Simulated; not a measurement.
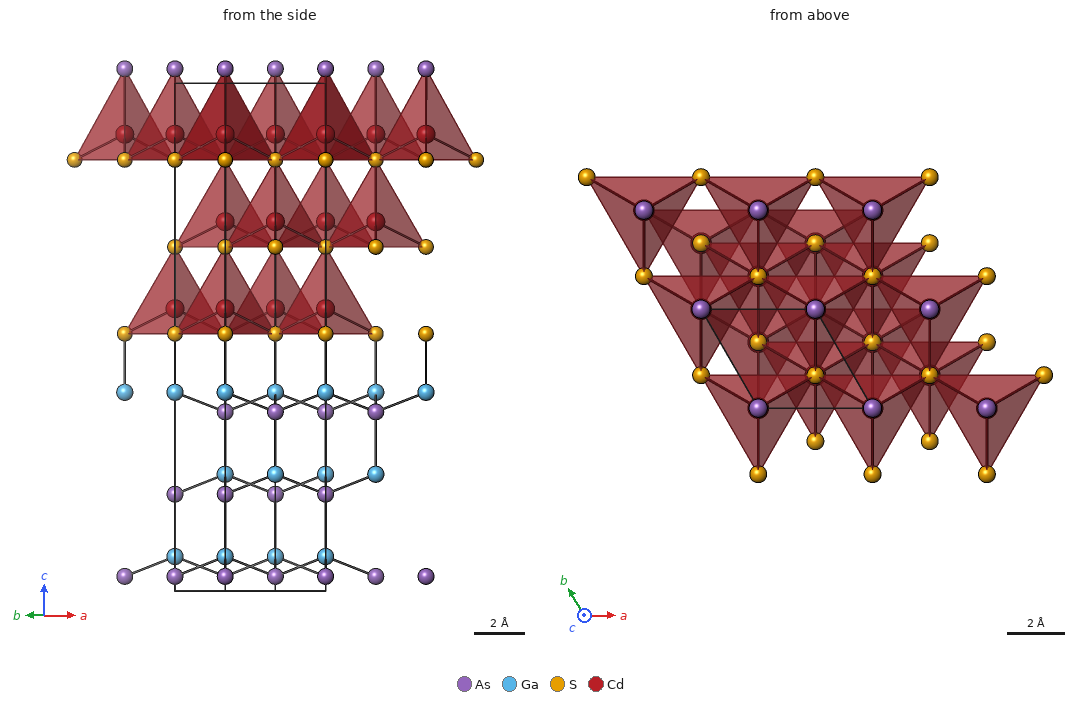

A polyhedral picture of a periodic stack of two materials, seen from the side and from above; the box is the simulation cell in a reduced setting, and 2×2 cells are drawn in the plane (a layer on the cell's face shows at both ends).

Q: Which crystals and which planes make up the interface?

A: GaAs (1 1 1) (F-43m, 6 atoms) and CdS (1 1 1) (F-43m, 6 atoms).

Q: Give the in-plane cell and the period of the stack.

A: The in-plane vectors are 4.06 and 4.06 Å long, those of GaAs, to which CdS is strained; the stack repeats after 20.5 Å.

The atoms and the stacking vector were relaxed with DFT PBE, scalar-relativistic, plane waves, PAW, the in-plane cell held. The two parents, named as they started, are listed structures, not always the stable forms, and thin layers can change their stacking on relaxation.

The PBE cell relaxation behind this (12 atoms in its input) took 21 min of wall time on one thread of Arm Neoverse V1, with a peak memory of 1.2 GiB. The host was shared, so the time is rough. The program was a development build.
